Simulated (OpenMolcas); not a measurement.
Multiconfigurational calculation, with input and output: Ni²⁺

Ni²⁺, among 4 point charges of −1.95 e at 1.82 Å, tetrahedron (Td), whose field is part of the energies. Computed at this level: state-averaged CASSCF, active space 8 electrons in the shell 3d, basis ANO-RCC-VDZP, DKH2 scalar Hamiltonian, spin-orbit coupling by RASSI with atomic mean-field integrals (OpenMolcas).

**Input file**
```
&GATEWAY
Coord
1

Ni 0.0 0.0 0.0
Basis=ANO-RCC-VDZP
Group=NoSym
NoMove
AngMom=0.0 0.0 0.0
AMFI
XField
4 Angstrom 0
1.050777 1.050777 1.050777 -1.950000
1.050777 -1.050777 -1.050777 -1.950000
-1.050777 1.050777 -1.050777 -1.950000
-1.050777 -1.050777 1.050777 -1.950000
&SEWARD
&RASSCF
FileOrb=start.orb
Symmetry=1
Spin=3
nActEl=8 0 0
Inactive=9
Ras2=5
CIRoot=10 10 1
SDav=10
CIMx=300
Iter=120 100
PrWF=0.3
OrbListing=Nothing
MaxOrb=0
>>> COPY $Project.JobIph JOB001
&RASSCF
FileOrb=start.orb
Symmetry=1
Spin=1
nActEl=8 0 0
Inactive=9
Ras2=5
CIRoot=15 15 1
SDav=15
CIMx=300
Iter=120 100
PrWF=0.3
OrbListing=Nothing
MaxOrb=0
>>> COPY $Project.JobIph JOB002
&RASSI
NrOfJobIphs=2 10 15
1 2 3 4 5 6 7 8 9 10
1 2 3 4 5 6 7 8 9 10 11 12 13 14 15
IphNames
JOB001
JOB002
EJob
SpinOrbit
DIPRint=1.0
SOCoupling=1000.0
Subsets=2
Property=9
'ANGMOM' 1 'ANGMOM' 2 'ANGMOM' 3 'MLTPL  1' 1 'MLTPL  1' 2 'MLTPL  1' 3
'AMFI' 1 'AMFI' 2 'AMFI' 3
SOProperty=3
'ANGMOM' 1 'ANGMOM' 2 'ANGMOM' 3
```

The file start.orb holds starting orbitals from an earlier step. A driver script formed the levels outside the program, from RASSI's spin-orbit matrix and the active-space energies, averaged over the components of each term or state.

Launched with:
```bash
OMP_NUM_THREADS=1 MOLCAS_MEM=1689 MOLCAS_PROJECT=a pymolcas a.inp > a.log  # once for each step of the input, in one work folder
```

**The program's output (extracts)**
```
--- SEWARD ---
Basis set label: NI.ANO-RCC...5S4P2D1F.

      Electronic valence basis set:
      ------------------
      Associated Effective Charge  28.000000 au
      Associated Actual Charge     28.000000 au
      Nuclear Model: Point charge

      Shell  nPrim  nBasis  Cartesian Spherical Contaminant
         s      21       5        X
         p      15       4        X
         d      10       2                 X
         f       6       1                 X
                  Relativistic Douglas-Kroll-Hess integrals:
                    - DKH order of Hamiltonian: 2
                    - DKH order of Properties : 0
                  Atomic mean-field integrals
--- RASSCF ---
Wave function specifications:
      -----------------------------

      Number of closed shell electrons          18
      Number of electrons in active shells       8
      Max number of holes in RAS1 space          0
      Max nr of electrons in RAS3 space          0
      Number of inactive orbitals                9
      Number of active orbitals                  5
      Number of secondary orbitals              20
      Spin quantum number                      1.0
      State symmetry                             1
Orbital specifications:
      -----------------------

      Symmetry species                           1
                                                 a
      Frozen orbitals                            0
      Inactive orbitals                          9
      Active orbitals                            5
      RAS1 orbitals                              0
      RAS2 orbitals                              5
      RAS3 orbitals                              0
      Secondary orbitals                        20
      Deleted orbitals                           0
      Number of basis functions                 34
      Number of CSFs                            10
      Number of root(s) required                10
      Iter CI   SX   CI       RASSCF       Energy    max ROT     max BLB   max BLB  Level Ln srch  Step   QN
          iter iter root      energy       change     param      element    value   shift minimum  type update
 Nr of preliminary CI iterations:   1
      Total energies have been shifted. Add                -1000.00 au
        1   1    7    0  -522.62654933    0.00E+00  -8.03E-02   11  24 1  3.13E-01*  0.15   0.00    SX    NO
        2   1    7    0  -522.67163625   -4.51E-02*  5.34E-02    9  22 1  2.57E-01*  0.44   0.00    SX    NO
        3   1    7    0  -522.69683690   -2.52E-02*  4.11E-02    8  21 1 -1.74E-01*  0.20   0.00    SX    NO
        4   1    7    0  -522.70395573   -7.12E-03* -3.28E-02    8  21 1  1.40E-01*  0.37   0.00    SX    NO
        5   1    7    0  -522.71040451   -6.45E-03*  1.32E-02    9  22 1 -1.13E-01*  0.23   0.57    LS   YES
        6   1    6    0  -522.71917932   -8.77E-03* -3.84E-03    9  22 1 -1.05E-02*  0.29   1.07    QN   YES
        7   1    6    0  -522.71935837   -1.79E-04* -2.13E-03   13  18 1  3.45E-03*  0.29   1.56    LS   YES
        8   1    6    0  -522.71938466   -2.63E-05*  1.44E-03    9  22 1  3.76E-03*  0.29   1.01    QN   YES
        9   1    6    0  -522.71940124   -1.66E-05*  4.04E-04    8  21 1  9.47E-04*  0.29   1.29    QN   YES
       10   1    5    0  -522.71940219   -9.54E-07*  2.72E-05   12  25 1  1.01E-04*  0.29   1.02    QN   YES
       11   1    4    0  -522.71940220   -9.74E-09  -1.40E-05   12  25 1  3.74E-05   0.29   1.49    QN   YES
      Convergence after 11 iterations
       12   1    4    0  -522.71940220   -1.33E-09  -1.40E-05    8  21 1 -1.94E-06   0.29   1.49    QN   YES
      Natural orbitals and occupation numbers for root  1
      sym 1:   1.041645   1.041645   2.000000   1.958355   1.958355
      Natural orbitals and occupation numbers for root  2
      sym 1:   1.030562   2.000000   1.969438   1.030562   1.969438
      Natural orbitals and occupation numbers for root  3
      sym 1:   1.877670   1.122330   2.000000   1.122330   1.877670
::    RASSCF root number  1 Total energy:  -1522.75090662
::    RASSCF root number  2 Total energy:  -1522.75090662
::    RASSCF root number  3 Total energy:  -1522.75090662
::    RASSCF root number  4 Total energy:  -1522.74380891
::    RASSCF root number  5 Total energy:  -1522.74380891
::    RASSCF root number  6 Total energy:  -1522.74380891
::    RASSCF root number  7 Total energy:  -1522.73519954
::    RASSCF root number  8 Total energy:  -1522.65822529
::    RASSCF root number  9 Total energy:  -1522.65822529
::    RASSCF root number 10 Total energy:  -1522.65822529
--- RASSCF ---
Wave function specifications:
      -----------------------------

      Number of closed shell electrons          18
      Number of electrons in active shells       8
      Max number of holes in RAS1 space          0
      Max nr of electrons in RAS3 space          0
      Number of inactive orbitals                9
      Number of active orbitals                  5
      Number of secondary orbitals              20
      Spin quantum number                      0.0
      State symmetry                             1
Orbital specifications:
      -----------------------

      Symmetry species                           1
                                                 a
      Frozen orbitals                            0
      Inactive orbitals                          9
      Active orbitals                            5
      RAS1 orbitals                              0
      RAS2 orbitals                              5
      RAS3 orbitals                              0
      Secondary orbitals                        20
      Deleted orbitals                           0
      Number of basis functions                 34
      Number of CSFs                            15
      Number of root(s) required                15
      Iter CI   SX   CI       RASSCF       Energy    max ROT     max BLB   max BLB  Level Ln srch  Step   QN
          iter iter root      energy       change     param      element    value   shift minimum  type update
 Nr of preliminary CI iterations:   1
      Total energies have been shifted. Add                -1000.00 au
        1   1    6    0  -522.63538605    0.00E+00  -2.80E-03   12  25 1 -1.01E-02*  0.29   0.00    SX    NO
        2   1    6    0  -522.63546828   -8.22E-05*  1.76E-03    7  22 1 -1.09E-02*  0.28   0.00    SX    NO
        3   1    6    0  -522.63548800   -1.97E-05*  1.57E-03    7  22 1  6.90E-03*  0.29   0.00    SX    NO
        4   1    6    0  -522.63550031   -1.23E-05*  1.33E-03    7  22 1 -6.31E-03*  0.28   0.00    SX    NO
        5   1    6    0  -522.63550861   -8.30E-06*  6.05E-04    7  22 1  5.20E-03*  0.28   0.54    LS   YES
        6   1    5    0  -522.63552914   -2.05E-05*  4.93E-05   10  19 1  8.14E-05   0.28   1.00    QN   YES
        7   1    4    0  -522.63552917   -3.21E-08*  4.54E-05   10  19 1  3.93E-05   0.28   1.86    QN   YES
        8   1    3    0  -522.63552918   -9.51E-09  -9.98E-07    7  22 1  5.96E-06   0.28   1.01    QN   YES
      Convergence after  8 iterations
        9   1    3    0  -522.63552918   -4.05E-11  -9.98E-07    7  22 1  1.49E-06   0.28   1.01    QN   YES
      Natural orbitals and occupation numbers for root  1
      sym 1:   1.412979   1.537412   1.999588   1.451952   1.598069
      Natural orbitals and occupation numbers for root  2
      sym 1:   1.421979   1.545039   1.448121   1.585029   1.999833
      Natural orbitals and occupation numbers for root  3
      sym 1:   1.555452   1.447200   1.999976   1.462648   1.534725
::    RASSCF root number  1 Total energy:  -1522.67566415
::    RASSCF root number  2 Total energy:  -1522.67566415
::    RASSCF root number  3 Total energy:  -1522.67566415
::    RASSCF root number  4 Total energy:  -1522.67290492
::    RASSCF root number  5 Total energy:  -1522.67290492
::    RASSCF root number  6 Total energy:  -1522.63549425
::    RASSCF root number  7 Total energy:  -1522.63549425
::    RASSCF root number  8 Total energy:  -1522.63549425
::    RASSCF root number  9 Total energy:  -1522.63142766
::    RASSCF root number 10 Total energy:  -1522.63142765
::    RASSCF root number 11 Total energy:  -1522.63142765
::    RASSCF root number 12 Total energy:  -1522.63088383
::    RASSCF root number 13 Total energy:  -1522.63088383
::    RASSCF root number 14 Total energy:  -1522.62993621
::    RASSCF root number 15 Total energy:  -1522.46766585
--- RASSI ---
SPIN-FREE ENERGIES:
  (Shifted by EMIN (a.u.) =      -1522.7509066244)

 SF State       Relative EMIN(au)   Rel lowest level(eV)    D:o, cm**(-1)      L_eff

     1             0.0000000000        0.0000000000              0.0000         3.0
     2             0.0000000000        0.0000000000              0.0000         3.0
     3             0.0000000000        0.0000000000              0.0000         3.0
     4             0.0070977145        0.1931386505           1557.7683         3.0
     5             0.0070977145        0.1931386505           1557.7683         3.0
     6             0.0070977145        0.1931386505           1557.7683         3.0
     7             0.0157070839        0.4274115278           3447.3065         3.0
    11             0.0752424706        2.0474519309          16513.8135         2.0
    12             0.0752424706        2.0474519309          16513.8135         2.0
    13             0.0752424706        2.0474519309          16513.8135         2.0
    14             0.0780017010        2.1225344145          17119.3946         2.1
    15             0.0780017010        2.1225344145          17119.3946         2.1
    10             0.0926813354        2.5219876150          20341.2019         1.0
     8             0.0926813354        2.5219876150          20341.2019         1.0
     9             0.0926813354        2.5219876150          20341.2019         1.0
    16             0.1154123788        3.1405308168          25330.0893         3.9
    17             0.1154123788        3.1405308168          25330.0893         3.9
    18             0.1154123788        3.1405308168          25330.0893         3.9
    19             0.1194789694        3.2511883844          26222.6028         4.0
    20             0.1194789694        3.2511883844          26222.6028         4.0
    21             0.1194789694        3.2511883844          26222.6028         4.0
    22             0.1200227985        3.2659867295          26341.9595         3.9
    23             0.1200227985        3.2659867295          26341.9595         3.9
    24             0.1209704128        3.2917726274          26549.9368         4.0
    25             0.2832407729        7.7073740708          62164.1642         0.0
     Dipole printing threshold changed to   1.00000000E+00

++ Dipole transition strengths (spin-free states):
   -----------------------------------------------
     for osc. strength at least  1.00000000E+00

  ( Max oscillator strength is only    5.1537846026317963E-006 )
--
Eigenvalues of complex Hamiltonian:
   -----------------------------------
  (Shifted by EMIN (a.u.) =      -1522.7509066244)

 SO State       Relative EMIN(au)   Rel lowest level(eV)    D:o, cm**(-1)     J-value

     1            -0.0047287317        0.0000000000              0.0000         3.2
     2            -0.0033389342        0.0378183159            305.0253         3.6
     3            -0.0033389342        0.0378183159            305.0253         3.4
     4            -0.0033389342        0.0378183159            305.0253         2.0
     5            -0.0013636003        0.0915698909            738.5610         2.7
     6            -0.0013636003        0.0915698909            738.5610         3.3
     7             0.0007113866        0.1480331595           1193.9680         2.6
     8             0.0007113866        0.1480331595           1193.9680         2.6
     9             0.0007113866        0.1480331595           1193.9680         2.9
    10             0.0071812455        0.3240869894           2613.9379         2.6
    11             0.0071812455        0.3240869894           2613.9379         2.5
    12             0.0071812455        0.3240869894           2613.9379         2.5
    13             0.0072554289        0.3261056232           2630.2192         2.8
    14             0.0072554289        0.3261056232           2630.2192         2.3
    15             0.0072554289        0.3261056232           2630.2192         2.3
    16             0.0086501453        0.3640577898           2936.3241         2.4
    17             0.0096220703        0.3905052160           3149.6370         2.0
    18             0.0096220703        0.3905052160           3149.6370         1.6
    19             0.0175377555        0.6059019839           4886.9291         2.1
    20             0.0175377555        0.6059019839           4886.9291         1.9
    21             0.0175377555        0.6059019839           4886.9291         2.1
    22             0.0744887611        2.1556177929          17386.2300         1.1
    23             0.0744887611        2.1556177929          17386.2300         1.8
    24             0.0744887611        2.1556177929          17386.2300         1.8
    25             0.0768454730        2.2197471912          17903.4685         1.2
    26             0.0768454730        2.2197471912          17903.4685         2.0
    27             0.0922645886        2.6393227020          21287.5732         1.1
    28             0.0922645886        2.6393227020          21287.5732         1.7
    29             0.0922645886        2.6393227020          21287.5732         1.8
    30             0.0925593916        2.6473447018          21352.2750         1.2
    31             0.0925593916        2.6473447018          21352.2750         1.9
    32             0.0942307246        2.6928239888          21719.0902         1.0
    33             0.0942307246        2.6928239888          21719.0902         0.7
    34             0.0942307246        2.6928239888          21719.0902         0.6
    35             0.0954710231        2.7265742305          21991.3043         0.0
    36             0.1155096769        3.2718537773          26389.2804         3.4
    37             0.1155096769        3.2718537773          26389.2804         3.0
    38             0.1155096769        3.2718537773          26389.2804         3.0
    39             0.1195583692        3.3820243074          27277.8656         3.7
    40             0.1195583692        3.3820243074          27277.8656         3.8
    41             0.1195583692        3.3820243074          27277.8656         1.6
Weights of the five most important spin-orbit-free states for each spin-orbit state.

 SO State  Total energy (au)           Spin-free states, spin, and weights
 -------------------------------------------------------------------------------------------------------
    1        -0.004729       2 1.0  0.3331    3 1.0  0.3331    1 1.0  0.3331   24 0.0  0.0006    8 1.0  0.0000
    2        -0.003339       3 1.0  0.4512    2 1.0  0.3968    1 1.0  0.0604    4 1.0  0.0412    6 1.0  0.0390
    3        -0.003339       3 1.0  0.4516    1 1.0  0.3962    2 1.0  0.0607    5 1.0  0.0471    4 1.0  0.0332
    4        -0.003339       1 1.0  0.4518    2 1.0  0.4510    6 1.0  0.0414    5 1.0  0.0330    4 1.0  0.0166
    5        -0.001364       3 1.0  0.4246    6 1.0  0.1557    5 1.0  0.1411    2 1.0  0.1403    1 1.0  0.1186
    6        -0.001364       1 1.0  0.3371    2 1.0  0.3154    4 1.0  0.1916    5 1.0  0.0692    6 1.0  0.0546
    7         0.000711       3 1.0  0.3792    1 1.0  0.2160    2 1.0  0.1804    4 1.0  0.0935    5 1.0  0.0655
    8         0.000711       3 1.0  0.3821    2 1.0  0.2173    1 1.0  0.1763    4 1.0  0.0927    6 1.0  0.0570
    9         0.000711       1 1.0  0.3833    2 1.0  0.3779    6 1.0  0.1020    5 1.0  0.0841    7 1.0  0.0189
   10         0.007181       6 1.0  0.3089    5 1.0  0.2947    7 1.0  0.1594    1 1.0  0.1076    2 1.0  0.0936
   11         0.007181       4 1.0  0.3016    5 1.0  0.1730    7 1.0  0.1594    6 1.0  0.1456    3 1.0  0.1010
   12         0.007181       4 1.0  0.3020    6 1.0  0.1657    7 1.0  0.1594    5 1.0  0.1526    3 1.0  0.1002
```

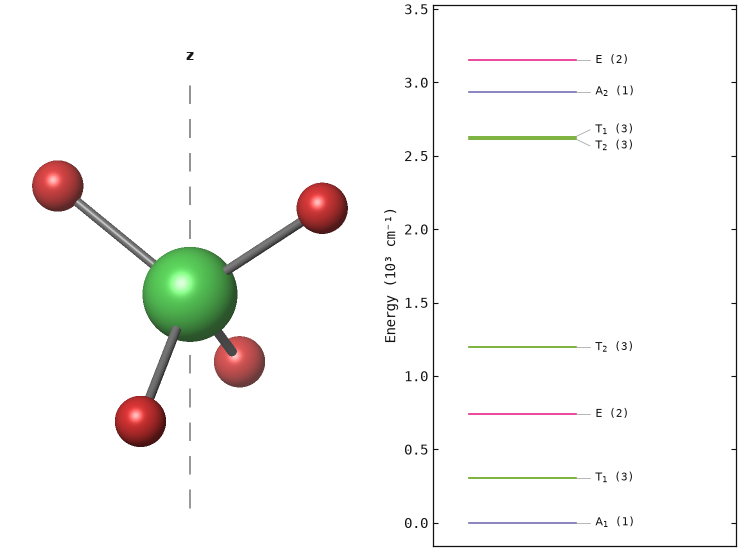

*Ni²⁺ (3d⁸) among 4 point charges of −1.95 e at 1.82 Å, arranged as: tetrahedron (Td), with its levels. Labels give the representation in O, Td, D4 or D3 as the site allows (double group for half-integer spin) where it could be assigned and, in brackets, the degeneracy; spin-free states, where drawn, share the zero of the spin-orbit levels.*

The ground level is A₁, non-degenerate, 100 % from states of spin multiplicity 3. The next level lies at 305 cm⁻¹ (T₁).

**Summary**

```tsv
quantity	value
outcome	converged
energy of the lowest spin-free term	−1522.75091 hartree
energy of the lowest spin-orbit level	−1522.75564 hartree
largest spread among components of a term	0.0 cm⁻¹
hardware	1 thread of Arm Neoverse V1, 24 GiB of memory available, shared host
wall time	5.8 s
peak memory	0.35 GiB
```

**Remarks**

Without dynamic correlation the splittings between terms come out too large, often by 20 to 50 %. To bear in mind: point charges lack covalency, field too small at true ligand charges.
